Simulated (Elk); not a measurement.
# SrTiO₃: electron bands

Tausonite (SrTiO₃) in the cubic space group Pm3̄m, a = 3.905 Å. These bands were taken from a PBE+U calculation by Elk (6 × 6 × 6 k-points). Zero is the top of the valence band.

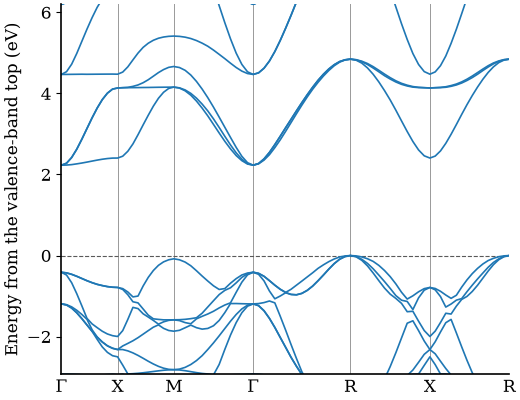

On the lines shown, the highest filled state is at R, the lowest empty one at Γ. The gap between them is 2.23 eV and indirect; the smallest vertical gap is 2.64 eV, at Γ.

| point | highest filled (eV) | lowest empty (eV) | difference (eV) |
| --- | --- | --- | --- |
| Γ | −0.41 | 2.23 | 2.64 |
| X | −0.79 | 2.41 | 3.19 |
| M | −0.08 | 4.16 | 4.24 |
| R | 0.00 | 4.85 | 4.85 |

The run (Elk, PBE+U, LAPW, SrTiO3, 5 atoms, k-mesh 6×6×6) took 62 s on 2 threads of AMD EPYC 7R43 (Zen 3), shared host.
